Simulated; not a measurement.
# HfTiSe: what a guessed cell relaxes into, part 2 of 2

Aim: relax a trial structure of HfTiSe and see where it ends.

DFT PBE, scalar-relativistic, plane waves, PAW. The steps go on from the part before.

## 4. Coarse relaxation, continued

The end of the coarse run is made exact in the group found at a tolerance of 0.06 Å and reduced to its primitive cell. The moments had died out, so spin is switched off.

File input.yaml:

```yaml
crystal:
  lattice:
    - [4.4047360953, 0.0, 0.0]
    - [-2.2023680476, 3.8146133555, 0.0]
    - [0.0, 0.0, 3.4099755527]
  atoms:
    - { symbol: Hf, position: [0.0, 0.0, 0.5] }
    - { symbol: Ti, position: [0.3333333333, 0.6666666667, 0.0] }
    - { symbol: Se, position: [0.6666666667, 0.3333333333, 0.0] }
basis:
  ecutwfc: 420
kpoints:
  mp_grid: { grid: [6, 6, 6] }
hamiltonian:
  xc: pbe
scf:
  occupations: { method: gaussian, width: 0.1 }
  lower_state_search: "off"
output:
  forces: true
  stress: true
  eigenvalues: true
relax:
  adjacent_minimum: "off"
  f_tol: 0.04
  max_steps: 70
  cell: { stress_tol: 0.4 }
```

The run is started by

```bash
$ dft run input.yaml --threads 1 --pin off --max-ram 2560MiB --backend cpu --events-out ev --progress --plain --runs-dir out
```

The program printed (excerpt; [...] marks lines left out):

```text
[...]
relax step   4: F+E_penalty+E_count = -23690.80421574 eV  Δ(F+E_penalty+E_count) = +3.797e-5 eV  max|allowed force component| = 9.252e-17 eV/Å  Δτ_max = 0.0000 Å  P = -0.089 GPa  Ω = 57.101 Å³  stress off target by 9.92e-2 GPa  SCF on the basis re-selected at this cell (its energy is not [...]
SCF converged after 6 iterations
Free energy (F): -23690.804216 eV
[...]
E sigma→0 (E₀):  -23690.792751 eV
[...]
  cell:  # Å, volume = 57.1006 Å³
    - [4.420706676307026, -2.8972345365855947e-11, 3.72069010678596e-30]
    - [-2.210353338128423, 3.8284442843758426, -4.916763455425846e-19]
    - [-1.1356903373871353e-34, -4.395214303222223e-19, 3.373858606775383]
  atoms:
    - { symbol: Hf, position: [4.875010171730191e-34, -1.5648180798146291e-34, 0.5] }
    - { symbol: Ti, position: [0.3333333333333333, 0.6666666666666666, -9.62964972193618e-35] }
    - { symbol: Se, position: [0.6666666666666667, 0.33333333333333326, -1.2037062152420224e-35] }
```

It took 54 s on 1 thread of Intel Xeon at 2.50GHz (Skylake/Cascade Lake), shared host; peak memory 0.44 GiB.

## 5. Full relaxation

The end of the coarse run is made exact in the group found at a tolerance of 0.06 Å and reduced to its primitive cell.

File input.yaml:

```yaml
crystal:
  lattice:
    - [4.4207066763, 0.0, 0.0]
    - [-2.2103533382, 3.8284442844, 0.0]
    - [0.0, 0.0, 3.3738586068]
  atoms:
    - { symbol: Hf, position: [0.0, 0.0, 0.5] }
    - { symbol: Ti, position: [0.3333333333, 0.6666666667, 0.0] }
    - { symbol: Se, position: [0.6666666667, 0.3333333333, 0.0] }
basis:
  ecutwfc: 420
kpoints:
  mp_grid: { grid: [12, 12, 14] }
hamiltonian:
  xc: pbe
scf:
  occupations: { method: gaussian, width: 0.1 }
output:
  forces: true
  stress: true
  eigenvalues: true
  write_density: true
  write_potential: true
  elf: true
  volumetric_format: npy
relax:
  adjacent_minimum: "off"
  f_tol: 0.01
  max_steps: 80
  cell: { stress_tol: 0.05 }
```

The run is started by

```bash
$ dft run input.yaml --threads 1 --pin off --max-ram 2560MiB --backend cpu --events-out ev --progress --plain --runs-dir out
```

The program printed:

```text
Warning: RAYON_NUM_THREADS=1 ignored (pool sized by the plan → 1); use --threads N
[... 10 set-up lines as earlier in the session ...]
Crystal: 3 atoms, lattice volume = 57.101 Å³
Basis set: ecut = 420 eV, 1121 PW (Γ), exchange–correlation on 60×60×48 points (8 copies of the dense FFT grid, shifted against one another)
Bands: 33, of which v1, the nominal top of the filled ones, is band 27 counted from 1 (26 counted from 0)
[... 1 set-up line as earlier in the session ...]
Space group: P-6m2 (ITA 187), of the structure as read, at distance tolerance 3.9e-5 Å
k-points: 152 of 2016 (time reversal used)
[... 7 set-up lines as earlier in the session ...]
Initial density: superposition of atomic densities (neutral atoms: chi_scale 0, normalization atom), corrected by the library's trained network
[... 2 set-up lines as earlier in the session ...]
SCF iter   1: F=—  HF=-23690.827178 eV  |F-HF|=—  |Δ(HF+E_count)|=         —  Δρ=9.75e-3  dr2=6.45e-2  ethr=1.77e-3  ⟨swp⟩=4.2  Hψ=16375  notcnv=0
preconditioner: auto → Kerker (q_TF=auto, 2.703 Å⁻¹)  [metal: Δε(μ)=0.022 eV  Ē_g=10.371 eV  σ=0.100 eV  W_gap=0.12  n_scr=20 (ndim 8)  ℏωp=26.0 eV  f_vac=0.000  D(μ)=2.89/eV (n_scr^D=26)]
SCF iter   2: F=—  HF=-23690.820558 eV  |F-HF|=—  |Δ(HF+E_count)|=   6.62e-3  Δρ=5.95e-3  dr2=2.63e-2  ethr=1.19e-4  ⟨swp⟩=1.0  Hψ=6232  notcnv=0
SCF iter   3: F=—  HF=-23690.815745 eV  |F-HF|=—  |Δ(HF+E_count)|=   4.81e-3  Δρ=9.98e-4  dr2=9.57e-4  ethr=4.87e-5  ⟨swp⟩=2.0  Hψ=5813  notcnv=0  defer=3
SCF iter   4: F=—  HF=-23690.815263 eV  |F-HF|=—  |Δ(HF+E_count)|=   4.83e-4  Δρ=6.28e-4  dr2=2.40e-4  ethr=1.77e-6  ⟨swp⟩=2.0  Hψ=8999  notcnv=0  defer=2
SCF iter   5: F=—  HF=-23690.815152 eV  |F-HF|=—  |Δ(HF+E_count)|=   1.11e-4  Δρ=2.55e-4  dr2=4.18e-5  ethr=4.45e-7  ⟨swp⟩=2.0  Hψ=7336  notcnv=0  defer=2
SCF iter   6: F=—  HF=-23690.815135 eV  |F-HF|=—  |Δ(HF+E_count)|=   1.64e-5  Δρ=1.05e-4  dr2=6.13e-6  ethr=7.74e-8  ⟨swp⟩=2.0  Hψ=8681  notcnv=0  defer=25
SCF iter   7: F=—  HF=-23690.815135 eV  |F-HF|=—  |Δ(HF+E_count)|=   2.25e-7  Δρ=2.93e-5  dr2=4.44e-7  ethr=1.14e-8  ⟨swp⟩=2.0  Hψ=5877  notcnv=0  defer=26
SCF iter   8: F=-23690.815135 eV  HF=-23690.815135 eV  |F-HF|=4.73e-9  |Δ(HF+E_count)|=   6.26e-8  Δρ=5.56e-6  dr2=1.67e-8  ethr=1.85e-10  ⟨swp⟩=10.7  Hψ=35039  notcnv=0
SCF 1 converged in 8 iterations: F = -23690.815135 eV  dr2 = 1.67e-8
  Residual-converged pass: ⟨swp⟩=1.0  Hψ=5625  notcnv=0  max |occ|·‖R‖ = 7.1e-9 eV (tolerance 1.0e-8 eV)  dr2=1.67e-8  dr2_onsite=5.18e-9  max |Δocc| = 1.1e-10
relax step   1: F+E_penalty+E_count = -23690.81513501 eV  Δ(F+E_penalty+E_count) = +0.000e0 eV  max|allowed force component| = 4.934e-17 eV/Å  Δτ_max = 0.0000 Å  P = -0.094 GPa  Ω = 57.101 Å³  (8 SCF iters, dr2 threshold 1.00e-7 eV, accepted)
Crystal: 3 atoms, lattice volume = 56.853 Å³
Initial density: handed on by an earlier stage of this run
Initial wavefunctions: those handed on with the density
iter 1 solved again at ethr=1.78e-6 eV; its pass at ethr=3.10e-3 eV (dr2=9.63e-4 eV) is discarded
SCF iter   1: F=—  HF=-23690.815392 eV  |F-HF|=—  |Δ(HF+E_count)|=         —  Δρ=8.15e-4  dr2=9.55e-4  ethr=1.78e-6  ⟨swp⟩=2.0  Hψ=24056  notcnv=0
preconditioner: auto → Kerker (q_TF=auto, 2.705 Å⁻¹)  [metal: Δε(μ)=0.005 eV  Ē_g=10.421 eV  σ=0.100 eV  W_gap=0.03  n_scr=20 (ndim 8)  ℏωp=26.1 eV  f_vac=0.000  D(μ)=3.05/eV (n_scr^D=26)]
SCF iter   2: F=—  HF=-23690.815259 eV  |F-HF|=—  |Δ(HF+E_count)|=   1.34e-4  Δρ=4.75e-4  dr2=3.47e-4  ethr=1.77e-6  ⟨swp⟩=1.4  Hψ=5070  notcnv=0
SCF iter   3: F=—  HF=-23690.815176 eV  |F-HF|=—  |Δ(HF+E_count)|=   8.26e-5  Δρ=1.23e-4  dr2=1.98e-5  ethr=6.43e-7  ⟨swp⟩=2.5  Hψ=8061  notcnv=0
SCF iter   4: F=—  HF=-23690.815163 eV  |F-HF|=—  |Δ(HF+E_count)|=   1.28e-5  Δρ=7.23e-5  dr2=4.33e-6  ethr=3.66e-8  ⟨swp⟩=2.0  Hψ=9093  notcnv=0
SCF iter   5: F=—  HF=-23690.815163 eV  |F-HF|=—  |Δ(HF+E_count)|=   3.65e-7  Δρ=2.39e-5  dr2=4.21e-7  ethr=8.02e-9  ⟨swp⟩=2.0  Hψ=7090  notcnv=0
SCF iter   6: F=-23690.815162 eV  HF=-23690.815162 eV  |F-HF|=1.12e-7  |Δ(HF+E_count)|=   3.21e-7  Δρ=1.38e-5  dr2=1.34e-7  ethr=5.56e-10  ⟨swp⟩=9.4  Hψ=42517  notcnv=0
SCF 2 converged in 6 iterations: F = -23690.815162 eV  dr2 = 1.34e-7
relax step   2: F+E_penalty+E_count = -23690.81516234 eV  Δ(F+E_penalty+E_count) = -2.733e-5 eV  max|allowed force component| = 6.168e-17 eV/Å  Δτ_max = 0.0000 Å  P = +0.278 GPa  Ω = 56.853 Å³  energy of the carried Pulay correction = +3.977e-5 eV  (6 SCF iters, dr2 threshold 3.00e-7 eV, rejected (line search))
Crystal: 3 atoms, lattice volume = 57.012 Å³
iter 1 solved again at ethr=5.34e-7 eV; its pass at ethr=3.10e-3 eV (dr2=2.88e-4 eV) is discarded
SCF iter   1: F=—  HF=-23690.815438 eV  |F-HF|=—  |Δ(HF+E_count)|=         —  Δρ=4.34e-4  dr2=2.82e-4  ethr=5.34e-7  ⟨swp⟩=2.0  Hψ=23713  notcnv=0
preconditioner: auto → Kerker (q_TF=auto, 2.704 Å⁻¹)  [metal: Δε(μ)=0.006 eV  Ē_g=10.413 eV  σ=0.100 eV  W_gap=0.03  n_scr=20 (ndim 8)  ℏωp=26.0 eV  f_vac=0.000  D(μ)=3.04/eV (n_scr^D=26)]
SCF iter   2: F=—  HF=-23690.815397 eV  |F-HF|=—  |Δ(HF+E_count)|=   4.09e-5  Δρ=2.56e-4  dr2=1.05e-4  ethr=5.21e-7  ⟨swp⟩=1.8  Hψ=5153  notcnv=0
SCF iter   3: F=—  HF=-23690.815371 eV  |F-HF|=—  |Δ(HF+E_count)|=   2.65e-5  Δρ=7.42e-5  dr2=6.50e-6  ethr=1.95e-7  ⟨swp⟩=2.0  Hψ=7203  notcnv=0
SCF iter   4: F=—  HF=-23690.815362 eV  |F-HF|=—  |Δ(HF+E_count)|=   9.10e-6  Δρ=4.24e-5  dr2=1.24e-6  ethr=1.20e-8  ⟨swp⟩=2.0  Hψ=9118  notcnv=0
SCF iter   5: F=—  HF=-23690.815362 eV  |F-HF|=—  |Δ(HF+E_count)|=   3.36e-7  Δρ=1.35e-5  dr2=1.33e-7  ethr=2.29e-9  ⟨swp⟩=2.0  Hψ=6983  notcnv=0
SCF iter   6: F=—  HF=-23690.815362 eV  |F-HF|=—  |Δ(HF+E_count)|=   8.48e-8  Δρ=7.00e-6  dr2=3.10e-8  ethr=2.46e-10  ⟨swp⟩=2.0  Hψ=9003  notcnv=0
SCF iter   7: F=—  HF=-23690.815362 eV  |F-HF|=—  |Δ(HF+E_count)|=   7.75e-9  Δρ=2.18e-6  dr2=3.51e-9  ethr=5.73e-11  ⟨swp⟩=2.0  Hψ=9122  notcnv=0
SCF iter   8: F=—  HF=-23690.815362 eV  |F-HF|=—  |Δ(HF+E_count)|=  3.31e-10  Δρ=5.32e-7  dr2=2.58e-10  ethr=6.50e-12  ⟨swp⟩=2.0  Hψ=9104  notcnv=0
SCF iter   9: F=—  HF=-23690.815362 eV  |F-HF|=—  |Δ(HF+E_count)|=  4.73e-11  Δρ=1.54e-7  dr2=1.25e-11  ethr=1.00e-12  ⟨swp⟩=4.6  Hψ=25584  notcnv=0
SCF iter  10: F=-23690.815362 eV  HF=-23690.815362 eV  |F-HF|=3.64e-12  |Δ(HF+E_count)|=  3.64e-12  Δρ=4.75e-8  dr2=1.53e-12  ethr=1.00e-12  ⟨swp⟩=5.3  Hψ=21762  notcnv=0
SCF 3 converged in 10 iterations: F = -23690.815362 eV  dr2 = 1.53e-12
relax step   3: F+E_penalty+E_count = -23690.81536200 eV  Δ(F+E_penalty+E_count) = -2.270e-4 eV  max|allowed force component| = 4.009e-17 eV/Å  Δτ_max = 0.0000 Å  P = +0.022 GPa  Ω = 57.012 Å³  energy of the carried Pulay correction = +1.438e-5 eV  (10 SCF iters, accepted)
Initial wavefunctions: pseudopotential atomic-orbital guess (no wavefunctions were taken with the density)
iter 1 solved again at ethr=1.29e-8 eV; its pass at ethr=3.10e-3 eV (dr2=6.96e-6 eV) is discarded
SCF iter   1: F=—  HF=-23690.815348 eV  |F-HF|=—  |Δ(HF+E_count)|=         —  Δρ=2.57e-6  dr2=6.37e-10  ethr=1.29e-8  ⟨swp⟩=3.0  Hψ=31483  notcnv=0
preconditioner: auto → Kerker (q_TF=auto, 2.704 Å⁻¹)  [metal: Δε(μ)=0.001 eV  Ē_g=10.416 eV  σ=0.100 eV  W_gap=0.00  n_scr=20 (ndim 8)  ℏωp=26.0 eV  f_vac=0.000  D(μ)=3.04/eV (n_scr^D=26)]
SCF iter   2: F=—  HF=-23690.815348 eV  |F-HF|=—  |Δ(HF+E_count)|=   8.75e-8  Δρ=1.54e-6  dr2=3.26e-10  ethr=1.18e-12  ⟨swp⟩=3.1  Hψ=12525  notcnv=0
SCF iter   3: F=—  HF=-23690.815348 eV  |F-HF|=—  |Δ(HF+E_count)|=  1.71e-10  Δρ=8.77e-7  dr2=8.44e-11  ethr=1.00e-12  ⟨swp⟩=2.0  Hψ=6519  notcnv=0
iter 4 did not close the SCF: its close was put off for the readings that it lacked (scf_convergence_deferred on its scf_iter line)
SCF iter   4: F=-23690.815348 eV  HF=-23690.815348 eV  |F-HF|=1.09e-11  |Δ(HF+E_count)|=  1.20e-10  Δρ=2.58e-7  dr2=9.88e-12  ethr=1.00e-12  ⟨swp⟩=1.0  Hψ=5016  notcnv=0
iter 5 did not close the SCF: its close was put off for the readings that it lacked (scf_convergence_deferred on its scf_iter line)
SCF iter   5: F=-23690.815348 eV  HF=-23690.815348 eV  |F-HF|=0.00e0  |Δ(HF+E_count)|=  7.28e-12  Δρ=5.64e-8  dr2=7.52e-13  ethr=1.00e-12  ⟨swp⟩=1.0  Hψ=5016  notcnv=0
iter 6 did not close the SCF: its close was put off for the readings that it lacked (scf_convergence_deferred on its scf_iter line)
SCF iter   6: F=-23690.815348 eV  HF=-23690.815348 eV  |F-HF|=7.28e-12  |Δ(HF+E_count)|=  7.28e-12  Δρ=2.02e-8  dr2=1.18e-13  ethr=1.00e-12  ⟨swp⟩=1.0  Hψ=5016  notcnv=0
iter 7 did not close the SCF: its close was put off for the readings that it lacked (scf_convergence_deferred on its scf_iter line)
SCF iter   7: F=-23690.815348 eV  HF=-23690.815348 eV  |F-HF|=7.28e-12  |Δ(HF+E_count)|=    0.00e0  Δρ=7.86e-9  dr2=3.92e-14  ethr=1.00e-12  ⟨swp⟩=1.0  Hψ=5016  notcnv=0
SCF iter   8: F=-23690.815348 eV  HF=-23690.815348 eV  |F-HF|=0.00e0  |Δ(HF+E_count)|=    0.00e0  Δρ=2.27e-9  dr2=3.78e-15  ethr=1.00e-12  ⟨swp⟩=3.2  Hψ=17529  notcnv=0
SCF 4 converged in 8 iterations: F = -23690.815348 eV  dr2 = 3.78e-15
relax step   4: F+E_penalty+E_count = -23690.81534777 eV  Δ(F+E_penalty+E_count) = +1.423e-5 eV  max|allowed force component| = 1.542e-17 eV/Å  Δτ_max = 0.0000 Å  P = +0.022 GPa  Ω = 57.012 Å³  stress off target by 3.89e-2 GPa  SCF on the basis re-selected at this cell (its energy is not comparable with the rows above)  (8 SCF iters)
basis re-selected at this cell: Δ(F+E_penalty+E_count) = +1.423e-5 eV, ΔP = +0.000 GPa vs the last step (what re-selecting the basis moved, of the pressure what is left beyond the Pulay correction that the steps carried, after the strain that the cell walked since its last selection, with what the two solves' SCF thresholds leave and, on support functions, any second-order correction that the steps lacked; it is no measure of the basis error at this ecutwfc). This SCF's stress stands 3.89e-2 GPa from its target on what of the cell is left free (relax.cell.stress_tol is 5.00e-2 GPa) and its largest allowed force component is 1.54e-17 eV/Å (relax.f_tol is 1.00e-2 eV/Å): within both
SCF converged after 8 iterations
Free energy (F): -23690.815348 eV
Harris-Foulkes:  -23690.815348 eV  (|F-HF|=0.00e0)
Internal energy: -23690.800147 eV  (E = F + TS)
E sigma→0 (E₀):  -23690.807747 eV
Entropy (-TS):   -0.015201 eV (-5.067 meV/atom)
Fermi energy:    16.563965 eV
--- Per-component energies (eV) ---
  E_band       = -457.808055
  E_kinetic    = 816.613201
  E_local      = -8196.340734  (includes V_loc(G=0)·N_el)
  E_nonlocal   = -1830.099931
  E_hartree    = 3884.925471
  E_xc         = -502.404770
  E_vxc        = -487.419310  (∫ρ·V_xc dr)
  E_paw        = -9887.444205  (= ΣΔE_a)
  E_vpaw       = 1469.588216  (= ΣTr[D̂ρ^β])
  E_aug_tail   = -0.000441  (compensation charges beyond the density's cutoff)
  E_ewald      = -7976.048738
  E_smearing   = -0.015201  (= −TS)
  E_closure    = 0.000000  (closes the sum)
  Σ components = -23690.815348   (vs F -23690.815348, Δ=0.00e0)
--- Forces (eV/Å), atoms counted from 1 ---
  atom   1  Hf     0.00000000     0.00000000     0.00000000
  atom   2  Ti     0.00000000     0.00000000     0.00000000
  atom   3  Se    -0.00000000     0.00000000     0.00000000
  max |Σ_I F_I| component: 9.25e-18 eV/Å
--- Stress (GPa, compression-positive) ---
        0.038897      -0.000000      -0.000000
       -0.000000       0.038897      -0.000000
       -0.000000      -0.000000      -0.010448
  P = ⅓ Tr σ = 0.0224 GPa (0.224 kbar)
--- Band table (eV; the first three rows and the last of 152) ---
  k-point 0: bands = ["-46.0278", "-40.0502", "-32.2628", "-32.2547", "-32.2547", "-32.2529", "-32.2529", "-16.3943", "-16.3943", "-16.2956", "-14.6784", "-14.6784", "-14.5159", "1.5672", "3.9947", "3.9947", "4.0022", "4.0023", "4.0042", "4.0042", "4.0139", "11.2883", "11.2883", "13.7939", "14.2821", "15.0935", "16.8278", "16.8278", "17.3965", "17.3965", "19.2740", "19.6281", "19.6281"]
  k-point 1: bands = ["-46.0273", "-40.0499", "-32.2626", "-32.2548", "-32.2548", "-32.2529", "-32.2529", "-16.3933", "-16.3933", "-16.2996", "-14.6778", "-14.6778", "-14.5287", "1.6091", "3.9957", "3.9957", "4.0019", "4.0024", "4.0039", "4.0039", "4.0128", "11.3065", "11.3065", "13.5560", "14.2328", "15.3631", "16.6748", "16.6748", "17.3757", "17.3757", "19.3378", "19.7035", "19.7035"]
  k-point 2: bands = ["-46.0261", "-40.0490", "-32.2622", "-32.2549", "-32.2549", "-32.2529", "-32.2529", "-16.3905", "-16.3905", "-16.3106", "-14.6761", "-14.6761", "-14.5642", "1.7299", "3.9983", "3.9983", "4.0010", "4.0024", "4.0030", "4.0030", "4.0103", "11.3579", "11.3579", "12.8159", "14.5479", "15.8236", "16.3147", "16.3147", "17.3158", "17.3158", "19.4856", "19.8458", "19.8458"]
  k-point 151: bands = ["-46.0184", "-40.0436", "-32.2602", "-32.2555", "-32.2554", "-32.2526", "-32.2520", "-16.4037", "-16.3926", "-16.3876", "-14.7354", "-14.6800", "-14.6532", "2.7502", "3.9899", "3.9987", "3.9994", "3.9994", "4.0134", "4.0136", "4.0263", "10.7003", "10.8108", "12.2192", "14.4901", "16.1032", "16.3064", "16.3948", "16.9868", "19.0010", "19.2856", "19.3781", "20.3433"]
--- Relaxed structure (3 steps of the walk, 2 accepted, 1 SCFs on fresh bases) ---
  F+E_penalty+E_count = -23690.81534777 eV   max|allowed force component| = 1.542e-17 eV/Å   (the final SCF, on the basis selected at the relaxed cell)
  cell:  # Å, volume = 57.0118 Å³
    - [4.423428576911192, 2.888532695590996e-11, 0.0]
    - [-2.2117142884806116, 3.8308015194166973, 0.0]
    - [0.0, 0.0, 3.3644671595146614]
  atoms:
    - { symbol: Hf, position: [-8.553154504548576e-36, -3.2838515487484106e-35, 0.5] }
    - { symbol: Ti, position: [0.33333333333333337, 0.6666666666666669, 0.0] }
    - { symbol: Se, position: [0.6666666666666667, 0.33333333333333337, 0.0] }
```

Run time: 4.9 min. Hardware: 1 thread of Intel Xeon at 2.50GHz (Skylake/Cascade Lake), shared host; peak memory 0.62 GiB.

Step by step:

| step | E - E(step 1) (eV/cell) | largest force component (eV/Å) | pressure (GPa) | volume (Å³) |
| --- | --- | --- | --- | --- |
| 1 | 0.0000 | 0.0000 | -0.09 | 57.10 |
| 2 | 0.0000 | 0.0000 | 0.28 | 56.85 |
| 3 | -0.0002 | 0.0000 | 0.02 | 57.01 |
| 4 | -0.0002 | 0.0000 | 0.02 | 57.01 |

Step 1 is the start. Step 4 repeats the geometry before it on a plane-wave basis chosen anew for that cell, so its energy need not be comparable with the rows above. Step 2 was tried and not accepted.

|  | before | after | change |
| --- | --- | --- | --- |
| a (Å) | 4.421 | 4.423 | +0.1 % |
| b (Å) | 4.421 | 4.423 | +0.1 % |
| c (Å) | 3.374 | 3.364 | -0.3 % |
| volume (Å³/atom) | 19.03 | 19.00 | -0.2 % |
| shortest distance (Å) | 2.552 | 2.554 | +0.1 % |
| space group (0.01 Å) | P-6m2 | P-6m2 | same |

Forces and stress were held to the start's 12 operations: a distortion of lower symmetry was not tested.

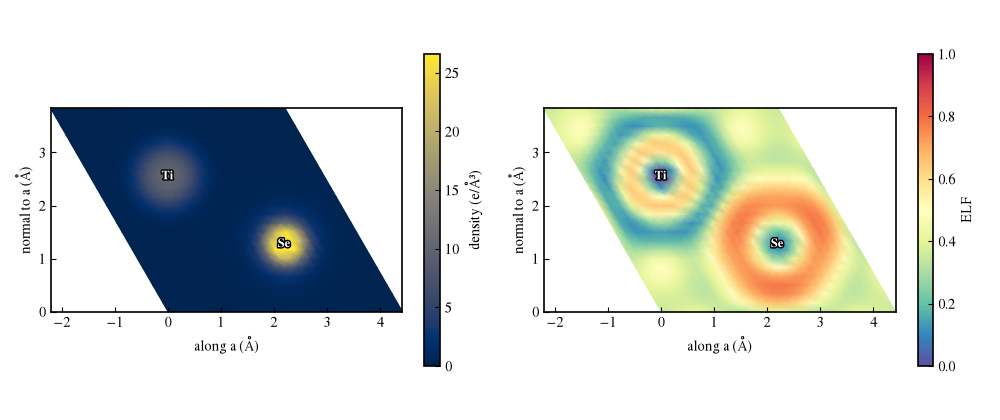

Density (left) and ELF (right) in a lattice plane of the grid's cell (edges 4.42 and 4.42 Å, at 0.000 of the third edge), which holds Ti and Se. Only atoms in the plane are labelled; the density scale stops at 26.60 e/Å³. Both are smooth fields of the valence electrons: close to the nuclei they are not physical.

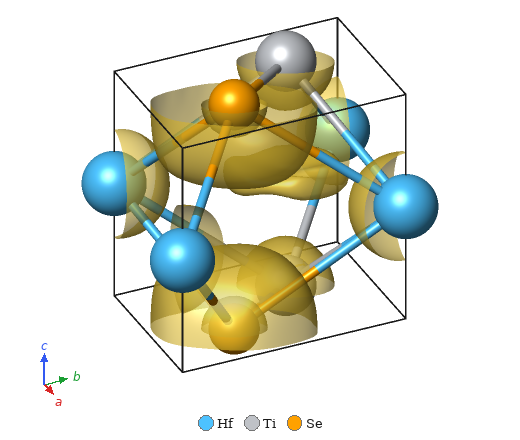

Surface of ELF = 0.55, drawn in one cell.

The highest ELF values outside the cores: 0.79 in the shell around Se, 0.8 Å from Se; 0.61 between the atoms, 1.7 Å from Ti.

## 6. A further run, with the input changed

File input.yaml:

```yaml
crystal:
  lattice:
    - [4.4234285769, 0.0, 0.0]
    - [-2.2117142885, 3.8308015194, 0.0]
    - [0.0, 0.0, 3.3644671595]
  atoms:
    - { symbol: Hf, position: [0.0, 0.0, 0.5] }
    - { symbol: Ti, position: [0.3333333333, 0.6666666667, 0.0] }
    - { symbol: Se, position: [0.6666666667, 0.3333333333, 0.0] }
basis:
  ecutwfc: 420
kpoints:
  mp_grid: { grid: [12, 12, 14] }
hamiltonian:
  xc: pbe
scf:
  occupations: { method: gaussian, width: 0.1 }
  max_iter: 75
output:
  forces: true
  eigenvalues: true
  stress: true
total_charge: 10
```

The run is started by

```bash
$ dft run input.yaml --threads 1 --pin off --max-ram 2560MiB --backend cpu --events-out ev --progress --plain --runs-dir out
```

The program printed (excerpt; [...] marks lines left out):

```text
Warning: RAYON_NUM_THREADS=1 ignored (pool sized by the plan → 1); use --threads N
[...]
[... 5 set-up lines as earlier in the session ...]
[...]
Crystal: 3 atoms, lattice volume = 57.012 Å³
[...]
Fermi energy:    12.026385 eV
[...]
--- Forces (eV/Å), atoms counted from 1 ---
  atom   1  Hf     0.00000000     0.00000000     0.00000000
  atom   2  Ti     0.00000000     0.00000000     0.00000000
  atom   3  Se    -0.00000000     0.00000000     0.00000000
[...]
--- Stress (GPa, compression-positive) ---
      166.125287       0.000000       0.000000
        0.000000     166.125287       0.000000
        0.000000       0.000000     127.944165
  P = ⅓ Tr σ = 153.3982 GPa (1533.982 kbar)
--- Band table (eV; the first three rows and the last of 152) ---
[... band rows left out ...]
[...]
```

Wall time 1.7 min (1 thread of Intel Xeon at 2.50GHz (Skylake/Cascade Lake), shared host); peak memory 0.56 GiB.

## 7. Checking the result

The run converged and reported no error. It gives a pressure of 153 GPa, far from the sound run.

The suspect setting: total_charge is 10. The typed charge changes the electron count, so this is no longer the system that was meant.

The way back: delete total_charge (the default then holds).

```csv
run,ending,energy change,pressure (GPa),gap (eV),force (eV/Å),cycles,time
step 5,converged,-,0.0,0.00,0.00,-,4.9 min
altered,converged,not comparable,153.4,0.00,0.00,15,1.7 min
```

After a change of charge the difference of the totals has no physical meaning; the pressure goes from 0.0 to 153.4 GPa. A charged periodic cell is neutralised by a uniform background, so its energy and pressure also depend on the cell's size.

## 8. Outcome

What follows sums up all 2 parts. Changes of volume or cell count from the first structure of part 1.

| quantity | value |
| --- | --- |
| symmetry at the end (tolerance 0.05 Å) | space group P-6m2 (No. 187) |
| conventional cell | a = 4.423 Å, b = 4.423 Å, c = 3.364 Å, α = 90.00°, β = 90.00°, γ = 120.00° |
| volume | 19.00 Å³/atom |
| energy over the elements | -0.23 eV/atom |
| gap on the mesh | none (metal) |

In words: The space group P-6m2 (No. 187) is kept, and the volume per atom grows by 0.7 % from the first guess. A negative formation energy is needed for stability but isn't enough; other structures and compounds were not set against it here. No finished test with a distortion of lower symmetry is shown, so the end may be a saddle point. The runs treat Hf without spin-orbit coupling. Other magnetic orders were not searched.
